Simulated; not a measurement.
# TlSnH3: a trial structure relaxed, part 2 of 2

Where does this trial cell of TlSnH3 go when cell and atoms are let free?

DFT PBE, scalar-relativistic, plane waves, PAW. The steps go on from the part before.

### Step 4. Relaxation on the finer mesh

The end of the coarse run is made exact in the group found at a tolerance of 0.06 Å and reduced to its primitive cell.

Input file input.yaml:

```yaml
crystal:
  lattice:
    - [4.2089484742, 0.0, 0.0]
    - [0.0, 4.2089484742, 0.0]
    - [0.0, 0.0, 4.2089484742]
  atoms:
    - { symbol: Tl, position: [0.5, 0.5, 0.5] }
    - { symbol: Sn, position: [0.0, 0.0, 0.0] }
    - { symbol: H, position: [0.5, 0.0, 0.5] }
    - { symbol: H, position: [0.0, 0.5, 0.5] }
    - { symbol: H, position: [0.5, 0.5, 0.0] }
basis:
  ecutwfc: 420
kpoints:
  mp_grid: { grid: [10, 10, 10] }
hamiltonian:
  xc: pbe
scf:
  occupations: { method: gaussian, width: 0.1 }
output:
  forces: true
  stress: true
  eigenvalues: true
  write_density: true
  write_potential: true
  elf: true
  volumetric_format: npy
relax:
  adjacent_minimum: "off"
  f_tol: 0.01
  max_steps: 80
  cell: { stress_tol: 0.05 }
```

Run with:

```
$ dft run input.yaml --threads 1 --pin off --max-ram 2048MiB --backend cpu --events-out ev --progress --plain --runs-dir out
```

The log of the run:

```text
Warning: RAYON_NUM_THREADS=1 ignored (pool sized by the plan → 1); use --threads N
Engine: dft, x86_64-unknown-linux-gnu
Pseudopotentials: kind: paw
Pseudopotential: Tl, paw, valence charge 13, recommended cutoff 420 eV (normal), Tl.paw
Pseudopotential: Sn, paw, valence charge 14, recommended cutoff 420 eV (normal), Sn.paw
Pseudopotential: H, paw, valence charge 1, recommended cutoff 420 eV (normal), H.paw
Functional definition: PBE
  parameter kappa = 0.804
  parameter beta = 0.06672455060314922
  exchange = pbe_x(kappa = kappa, mu = beta*pi^2/3)
  correlation = pbe_c(beta = beta)
Crystal: 5 atoms, lattice volume = 74.563 Å³
Basis set: ecut = 420 eV, 1419 PW (Γ), exchange–correlation on 60×60×60 points (8 copies of the dense FFT grid, shifted against one another)
Bands: 20, of which v1, the nominal top of the filled ones, is band 15 counted from 1 (14 counted from 0)
Symmetry: 48 space group operations
Space group: Pm-3m (ITA 221), of the structure as read, at distance tolerance 4.2e-5 Å
k-points: 56 of 1000
Non-local potential: Tl, projectors of the file, l = 0: 2, l = 1: 2, l = 2: 2, l = 3: 1
Non-local potential: Sn, projectors of the file, l = 0: 2, l = 1: 2, l = 2: 2, l = 3: 2
Non-local potential: H, projectors of the file, l = 0: 2, l = 1: 1
PAW form: soft (Blöchl's): semilocal exchange-correlation on the pseudo side does not see the compensation charge
PAW one-centre angular grid: Tl, 590 points (default); XC on 64 Gauss nodes
PAW one-centre angular grid: Sn, 590 points (default); XC on 64 Gauss nodes
PAW one-centre angular grid: H, 110 points (default); XC on 64 Gauss nodes
Initial density: superposition of atomic densities (neutral atoms: chi_scale 0, normalization atom), corrected by the library's trained network
Initial wavefunctions: pseudopotential atomic-orbital guess
Functional: x = pbe(κ = 0.804, μ = 0.2195149727645171), c = pbe(β = 0.06672455060314922)
SCF iter   1: F=—  HF=-17512.321883 eV  |F-HF|=—  |Δ(HF+E_count)|=         —  Δρ=5.01e-3  dr2=3.63e-2  ethr=1.77e-3  ⟨swp⟩=6.0  Hψ=5846  notcnv=0
preconditioner: auto → Kerker (q_TF=auto, 2.344 Å⁻¹)  [metal: Δε(μ)=0.027 eV  Ē_g=15.937 eV  σ=0.100 eV  W_gap=0.15  n_scr=18 (ndim 8)  ℏωp=23.6 eV  f_vac=0.000  D(μ)=2.28/eV (n_scr^D=18)]
SCF iter   2: F=—  HF=-17512.315147 eV  |F-HF|=—  |Δ(HF+E_count)|=   6.74e-3  Δρ=2.79e-3  dr2=1.30e-2  ethr=1.21e-4  ⟨swp⟩=1.1  Hψ=1573  notcnv=0
SCF iter   3: F=—  HF=-17512.312786 eV  |F-HF|=—  |Δ(HF+E_count)|=   2.36e-3  Δρ=7.56e-4  dr2=5.87e-4  ethr=4.33e-5  ⟨swp⟩=2.0  Hψ=1235  notcnv=0  defer=1
SCF iter   4: F=—  HF=-17512.312781 eV  |F-HF|=—  |Δ(HF+E_count)|=   4.81e-6  Δρ=2.14e-4  dr2=4.05e-5  ethr=1.96e-6  ⟨swp⟩=2.0  Hψ=1919  notcnv=0  defer=1
SCF iter   5: F=—  HF=-17512.312779 eV  |F-HF|=—  |Δ(HF+E_count)|=   1.96e-6  Δρ=5.92e-5  dr2=2.18e-6  ethr=1.35e-7  ⟨swp⟩=2.0  Hψ=1932  notcnv=0  defer=1
SCF iter   6: F=—  HF=-17512.312780 eV  |F-HF|=—  |Δ(HF+E_count)|=   1.34e-6  Δρ=1.38e-5  dr2=1.68e-7  ethr=7.27e-9  ⟨swp⟩=2.0  Hψ=1935  notcnv=0  defer=1
SCF iter   7: F=-17512.312780 eV  HF=-17512.312780 eV  |F-HF|=2.10e-9  |Δ(HF+E_count)|=   7.89e-8  Δρ=3.63e-6  dr2=9.29e-9  ethr=3.33e-10  ⟨swp⟩=11.1  Hψ=7453  notcnv=0
SCF 1 converged in 7 iterations: F = -17512.312780 eV  dr2 = 9.29e-9
relax step   1: F+E_penalty+E_count = -17512.31278039 eV  Δ(F+E_penalty+E_count) = +0.000e0 eV  max|allowed force component| = 7.864e-29 eV/Å  Δτ_max = 0.0000 Å  P = +0.316 GPa  Ω = 74.563 Å³  (7 SCF iters, dr2 threshold 1.00e-7 eV, accepted)
Crystal: 5 atoms, lattice volume = 75.390 Å³
Initial density: handed on by an earlier stage of this run
Initial wavefunctions: those handed on with the density
iter 1 solved again at ethr=4.15e-7 eV; its pass at ethr=3.10e-3 eV (dr2=1.24e-4 eV) is discarded
SCF iter   1: F=—  HF=-17512.312740 eV  |F-HF|=—  |Δ(HF+E_count)|=         —  Δρ=4.37e-4  dr2=1.56e-4  ethr=4.15e-7  ⟨swp⟩=3.0  Hψ=6815  notcnv=0
preconditioner: auto → Kerker (q_TF=auto, 2.340 Å⁻¹)  [metal: Δε(μ)=0.021 eV  Ē_g=15.898 eV  σ=0.100 eV  W_gap=0.12  n_scr=18 (ndim 8)  ℏωp=23.4 eV  f_vac=0.000  D(μ)=2.20/eV (n_scr^D=18)]
SCF iter   2: F=—  HF=-17512.312691 eV  |F-HF|=—  |Δ(HF+E_count)|=   4.88e-5  Δρ=2.18e-4  dr2=3.97e-5  ethr=4.15e-7  ⟨swp⟩=2.0  Hψ=1472  notcnv=0
SCF iter   3: F=—  HF=-17512.312678 eV  |F-HF|=—  |Δ(HF+E_count)|=   1.26e-5  Δρ=3.39e-5  dr2=7.81e-7  ethr=1.32e-7  ⟨swp⟩=2.1  Hψ=1392  notcnv=0
SCF iter   4: F=-17512.312678 eV  HF=-17512.312678 eV  |F-HF|=1.18e-8  |Δ(HF+E_count)|=   8.37e-8  Δρ=9.17e-6  dr2=4.94e-8  ethr=8.30e-10  ⟨swp⟩=10.6  Hψ=8012  notcnv=0
SCF 2 converged in 4 iterations: F = -17512.312678 eV  dr2 = 4.94e-8
relax step   2: F+E_penalty+E_count = -17512.31267823 eV  Δ(F+E_penalty+E_count) = +1.022e-4 eV  max|allowed force component| = 1.103e-29 eV/Å  Δτ_max = 0.0000 Å  P = -0.147 GPa  Ω = 75.390 Å³  energy of the carried Pulay correction = -5.240e-4 eV  (4 SCF iters, dr2 threshold 2.49e-7 eV, accepted)
Crystal: 5 atoms, lattice volume = 75.125 Å³
iter 1 solved again at ethr=4.35e-8 eV; its pass at ethr=3.10e-3 eV (dr2=1.30e-5 eV) is discarded
SCF iter   1: F=—  HF=-17512.312983 eV  |F-HF|=—  |Δ(HF+E_count)|=         —  Δρ=1.40e-4  dr2=1.54e-5  ethr=4.35e-8  ⟨swp⟩=2.9  Hψ=6648  notcnv=0
preconditioner: auto → Kerker (q_TF=auto, 2.341 Å⁻¹)  [metal: Δε(μ)=0.020 eV  Ē_g=15.902 eV  σ=0.100 eV  W_gap=0.11  n_scr=18 (ndim 8)  ℏωp=23.5 eV  f_vac=0.000  D(μ)=2.22/eV (n_scr^D=18)]
SCF iter   2: F=—  HF=-17512.312971 eV  |F-HF|=—  |Δ(HF+E_count)|=   1.14e-5  Δρ=6.85e-5  dr2=3.77e-6  ethr=4.35e-8  ⟨swp⟩=1.9  Hψ=1513  notcnv=0
SCF iter   3: F=—  HF=-17512.312970 eV  |F-HF|=—  |Δ(HF+E_count)|=   1.24e-6  Δρ=9.95e-6  dr2=6.50e-8  ethr=1.26e-8  ⟨swp⟩=2.1  Hψ=1396  notcnv=0
SCF iter   4: F=-17512.312970 eV  HF=-17512.312970 eV  |F-HF|=1.60e-10  |Δ(HF+E_count)|=   2.52e-9  Δρ=2.74e-6  dr2=4.13e-9  ethr=1.81e-10  ⟨swp⟩=8.9  Hψ=6794  notcnv=0
SCF 3 converged in 4 iterations: F = -17512.312970 eV  dr2 = 4.13e-9
relax step   3: F+E_penalty+E_count = -17512.31297001 eV  Δ(F+E_penalty+E_count) = -2.918e-4 eV  max|allowed force component| = 8.940e-30 eV/Å  Δτ_max = 0.0000 Å  P = -0.002 GPa  Ω = 75.125 Å³  energy of the carried Pulay correction = -3.566e-4 eV  (4 SCF iters, dr2 threshold 5.43e-8 eV, accepted)
Initial wavefunctions: pseudopotential atomic-orbital guess (no wavefunctions were taken with the density)
iter 1 solved again at ethr=7.53e-8 eV; its pass at ethr=3.10e-3 eV (dr2=2.26e-5 eV) is discarded
SCF iter   1: F=—  HF=-17512.313349 eV  |F-HF|=—  |Δ(HF+E_count)|=         —  Δρ=3.56e-5  dr2=4.94e-8  ethr=7.53e-8  ⟨swp⟩=3.4  Hψ=8976  notcnv=0
preconditioner: auto → Kerker (q_TF=auto, 2.341 Å⁻¹)  [metal: Δε(μ)=0.020 eV  Ē_g=15.904 eV  σ=0.100 eV  W_gap=0.11  n_scr=18 (ndim 8)  ℏωp=23.5 eV  f_vac=0.000  D(μ)=2.22/eV (n_scr^D=18)]
SCF iter   2: F=—  HF=-17512.313347 eV  |F-HF|=—  |Δ(HF+E_count)|=   1.62e-6  Δρ=1.81e-5  dr2=1.23e-8  ethr=1.65e-10  ⟨swp⟩=2.0  Hψ=1919  notcnv=0
SCF iter   3: F=—  HF=-17512.313349 eV  |F-HF|=—  |Δ(HF+E_count)|=   1.99e-6  Δρ=2.10e-6  dr2=3.73e-10  ethr=4.10e-11  ⟨swp⟩=2.1  Hψ=1667  notcnv=0
SCF iter   4: F=-17512.313350 eV  HF=-17512.313350 eV  |F-HF|=1.38e-10  |Δ(HF+E_count)|=   1.99e-8  Δρ=3.19e-7  dr2=4.99e-11  ethr=1.00e-12  ⟨swp⟩=7.2  Hψ=5783  notcnv=0
SCF 4 converged in 4 iterations: F = -17512.313350 eV  dr2 = 4.99e-11
relax step   4: F+E_penalty+E_count = -17512.31334951 eV  Δ(F+E_penalty+E_count) = -3.795e-4 eV  max|allowed force component| = 3.362e-30 eV/Å  Δτ_max = 0.0000 Å  P = -0.000 GPa  Ω = 75.125 Å³  stress off target by 7.71e-5 GPa  SCF on the basis re-selected at this cell (its energy is not comparable with the rows above)  (4 SCF iters)
basis re-selected at this cell: Δ(F+E_penalty+E_count) = -3.795e-4 eV, ΔP = +0.002 GPa vs the last step (what re-selecting the basis moved, of the pressure what is left beyond the Pulay correction that the steps carried, after the strain that the cell walked since its last selection, with what the two solves' SCF thresholds leave and, on support functions, any second-order correction that the steps lacked; it is no measure of the basis error at this ecutwfc). This SCF's stress stands 7.71e-5 GPa from its target on what of the cell is left free (relax.cell.stress_tol is 5.00e-2 GPa) and its largest allowed force component is 3.36e-30 eV/Å (relax.f_tol is 1.00e-2 eV/Å): within both
SCF converged after 4 iterations
Free energy (F): -17512.313350 eV
Harris-Foulkes:  -17512.313350 eV  (|F-HF|=1.38e-10)
Internal energy: -17512.302258 eV  (E = F + TS)
E sigma→0 (E₀):  -17512.307804 eV
Entropy (-TS):   -0.011092 eV (-2.218 meV/atom)
Fermi energy:    7.997901 eV
--- Per-component energies (eV) ---
  E_band       = -146.817456
  E_kinetic    = 556.769048
  E_local      = -1979.009298  (includes V_loc(G=0)·N_el)
  E_nonlocal   = 287.825736
  E_hartree    = 942.329629
  E_xc         = -637.806928
  E_vxc        = -269.736714  (∫ρ·V_xc dr)
  E_paw        = -14300.485259  (= ΣΔE_a)
  E_vpaw       = -627.322288  (= ΣTr[D̂ρ^β])
  E_aug_tail   = -0.003098  (compensation charges beyond the density's cutoff)
  E_ewald      = -2381.922087
  E_smearing   = -0.011092  (= −TS)
  E_closure    = -0.000000  (closes the sum)
  Σ components = -17512.313350   (vs F -17512.313350, Δ=0.00e0)
--- Forces (eV/Å), atoms counted from 1 ---
  atom   1  Tl     0.00000000     0.00000000     0.00000000
  atom   2  Sn     0.00000000     0.00000000     0.00000000
  atom   3  H     -0.00000000     0.00000000     0.00000000
  atom   4  H      0.00000000     0.00000000     0.00000000
  atom   5  H     -0.00000000    -0.00000000    -0.00000000
  max |Σ_I F_I| component: 4.23e-30 eV/Å
--- Stress (GPa, compression-positive) ---
       -0.000077      -0.000000       0.000000
       -0.000000      -0.000077      -0.000000
        0.000000      -0.000000      -0.000077
  P = ⅓ Tr σ = -0.0001 GPa (-0.001 kbar)
--- Band table (eV; the first three rows and the last of 56) ---
  k-point 0: bands = ["-14.3831", "-14.3831", "-14.3715", "-14.3715", "-14.3715", "-3.9136", "-3.9136", "-3.3790", "-3.3790", "-3.3790", "-2.7836", "3.0162", "6.6780", "6.6780", "7.4821", "7.4821", "7.4821", "13.7022", "13.8128", "13.8128"]
  k-point 1: bands = ["-14.3830", "-14.3818", "-14.3719", "-14.3719", "-14.3715", "-3.9127", "-3.8888", "-3.3837", "-3.3837", "-3.3789", "-2.6974", "2.8432", "5.8890", "6.7012", "7.5795", "7.5795", "8.4433", "12.4361", "13.5465", "13.5465"]
  k-point 2: bands = ["-14.3828", "-14.3784", "-14.3728", "-14.3728", "-14.3714", "-3.9105", "-3.8270", "-3.3959", "-3.3959", "-3.3783", "-2.4335", "2.2731", "5.2207", "6.7650", "7.8666", "7.8666", "9.4474", "11.4763", "12.8280", "12.8280"]
  k-point 55: bands = ["-14.3798", "-14.3798", "-14.3798", "-14.3617", "-14.3617", "-3.4854", "-3.4854", "-3.4854", "-3.4226", "-3.4226", "1.6479", "2.6494", "3.2038", "3.2038", "3.2038", "6.6756", "6.6756", "6.6756", "17.5106", "17.5106"]
--- Relaxed structure (3 steps of the walk, 3 accepted, 1 SCFs on fresh bases) ---
  F+E_penalty+E_count = -17512.31334951 eV   max|allowed force component| = 3.362e-30 eV/Å   (the final SCF, on the basis selected at the relaxed cell)
  cell:  # Å, volume = 75.1247 Å³
    - [4.21949959494879, 3.851859888774472e-34, 3.209883240645393e-34]
    - [3.851859888774472e-34, 4.21949959494879, -4.81482486096809e-35]
    - [3.209883240645393e-34, 4.81482486096809e-35, 4.21949959494879]
  atoms:
    - { symbol: Tl, position: [0.5, 0.5, 0.5] }
    - { symbol: Sn, position: [9.532913207730966e-37, -1.9661633500964323e-37, 3.574842452198566e-38] }
    - { symbol: H, position: [0.5, 4.1706495276223477e-38, 0.5] }
    - { symbol: H, position: [1.1091973546882612e-47, 0.5, 0.5] }
    - { symbol: H, position: [0.5, 0.5, 1.5490983969006337e-37] }
```

It took 15 s on 1 thread of Intel Xeon Platinum 8488C (Sapphire Rapids), shared host; peak memory 0.46 GiB.

Relaxation path:

```csv
step,E - E(step 1) (eV/cell),largest force component (eV/Å),pressure (GPa),volume (Å³)
1,0.0000,0.0000,0.32,74.56
2,0.0001,0.0000,-0.15,75.39
3,-0.0002,0.0000,0.00,75.12
4,-0.0006,0.0000,0.00,75.12
```

Step 1 is the start. Step 4 repeats the geometry before it on a plane-wave basis chosen anew for that cell, so its energy need not be comparable with the rows above.

|  | before | after | change |
| --- | --- | --- | --- |
| a (Å) | 4.209 | 4.219 | +0.3 % |
| b (Å) | 4.209 | 4.219 | +0.3 % |
| c (Å) | 4.209 | 4.219 | +0.3 % |
| volume (Å³/atom) | 14.91 | 15.02 | +0.8 % |
| shortest distance (Å) | 2.104 | 2.110 | +0.3 % |
| space group (0.01 Å) | Pm-3m | Pm-3m | same |

The run keeps the 48 symmetry operations of the start, so it could not have lowered the symmetry.

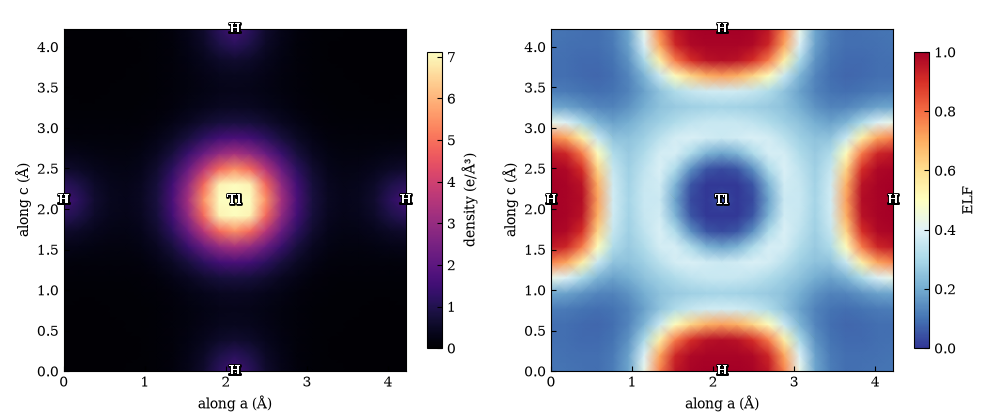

Density (left) and ELF (right) in a lattice plane of the grid's cell (edges 4.22 and 4.22 Å, at 0.500 of the third edge), which holds Tl and H. Only atoms in the plane are labelled; the density scale stops at 7.12 e/Å³. Both are smooth fields of the valence electrons: close to the nuclei they are not physical.

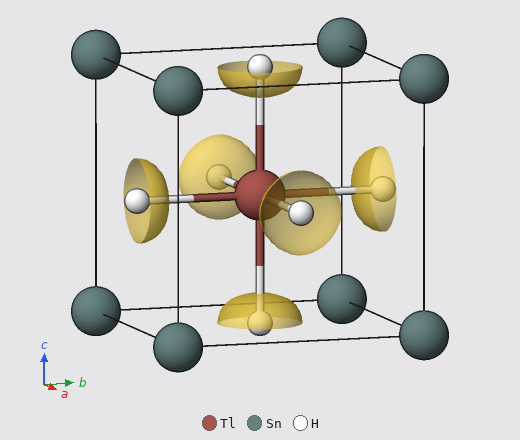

Surface of ELF = 0.85, drawn in one cell.

The highest ELF values outside the cores: 1.00 at H.

### Step 5. Variant: ecutwfc 36.7 Ry, xc_grid 2

input.yaml: that of step 4 with these lines changed.

```diff
@@ -12,3 +12,4 @@
 basis:
-  ecutwfc: 420
+  ecutwfc: "36.7 Ry"
+  xc_grid: 2
 kpoints:
@@ -21,8 +22,4 @@
   forces: true
+  eigenvalues: true
   stress: true
-  eigenvalues: true
-  write_density: true
-  write_potential: true
-  elf: true
-  volumetric_format: npy
 relax:
```

Run with:

```
$ dft run input.yaml --threads 1 --pin off --max-ram 2048MiB --backend cpu --events-out ev --progress --plain --runs-dir out
```

The log of the run, cut to the lines that bear on the results:

```text
Warning: RAYON_NUM_THREADS=1 ignored (pool sized by the plan → 1); use --threads N
[...]
[... 5 set-up lines as earlier in the session ...]
[...]
Crystal: 5 atoms, lattice volume = 74.563 Å³
Basis set: ecut = 499.3289376138798 eV, 1863 PW (Γ), exchange–correlation on 64×64×64 points (8 copies of the dense FFT grid, shifted against one another)
Bands: 20, of which v1, the nominal top of the filled ones, is band 15 counted from 1 (14 counted from 0)
[... 2 set-up lines as earlier in the session ...]
k-points: 56 of 1000
[...]
--- Band table (eV; the first three rows and the last of 56) ---
  k-point 0: bands = ["-14.3827", "-14.3827", "-14.3711", "-14.3711", "-14.3711", "-3.9137", "-3.9137", "-3.3792", "-3.3792", "-3.3792", "-2.7830", "3.0177", "6.6785", "6.6785", "7.4831", "7.4831", "7.4831", "13.7031", "13.8140", "13.8140"]
[...]
--- Relaxed structure (3 steps of the walk, 3 accepted, 1 SCFs on fresh bases) ---
  F+E_penalty+E_count = -17512.31985798 eV   max|allowed force component| = 1.513e-29 eV/Å   (the final SCF, on the basis selected at the relaxed cell)
  cell:  # Å, volume = 75.1162 Å³
    - [4.219339583692279, -3.851859888774472e-34, 0.0]
    - [-3.851859888774472e-34, 4.219339583692279, 0.0]
    - [1.2839532962581572e-34, 0.0, 4.219339583692279]
  atoms:
    - { symbol: Tl, position: [0.5, 0.5, 0.5] }
    - { symbol: Sn, position: [3.813165282340512e-37, -2.6811318399465756e-37, 3.5748424552504523e-38] }
    - { symbol: H, position: [0.5, -2.681131840362683e-37, 0.5] }
    - { symbol: H, position: [3.8131652797047455e-37, 0.5, 0.5] }
    - { symbol: H, position: [0.5, 0.5, 1.5490983965122242e-37] }
```

Wall time 16 s (1 thread of Intel Xeon Platinum 8488C (Sapphire Rapids), shared host); peak memory 0.48 GiB.

| run | ending | energy change | pressure (GPa) | gap (eV) | force (eV/Å) | cycles | time |
| --- | --- | --- | --- | --- | --- | --- | --- |
| step 4 | converged | 0 | 0.0 | 0.00 | 0.00 | - | 15 s |
| variant | converged | -1.3 meV/atom | 0.0 | 0.00 | 0.00 | - | 16 s |

Changing the cutoff and numerical grids moves the energy by -1.3 meV/atom.

### Step 6. Summary of results

The summary covers parts 1 to 2. Changes of volume or cell count from the first structure of part 1.

```
                                                                       quantity                                                                      value
                                         symmetry at the end (tolerance 0.05 Å)                                                space group Pm-3m (No. 221)
                                                              conventional cell  a = 4.219 Å, b = 4.219 Å, c = 4.219 Å, α = 90.00°, β = 90.00°, γ = 90.00°
                                                                         volume                                                              15.02 Å³/atom
energy over the elements (uncorrected; H, N, O, F and Cl as molecules), grey Sn                                                              +0.73 eV/atom
                                                                gap on the mesh                                                               none (metal)
```

**Reading.** The space group Pm-3m (No. 221) is kept, and the volume per atom shrinks by 13.3 % from the first guess. With a positive formation energy it can't be a ground state. No finished test with a distortion of lower symmetry is shown, so the end may be a saddle point. Spin-orbit coupling is left out for Tl.
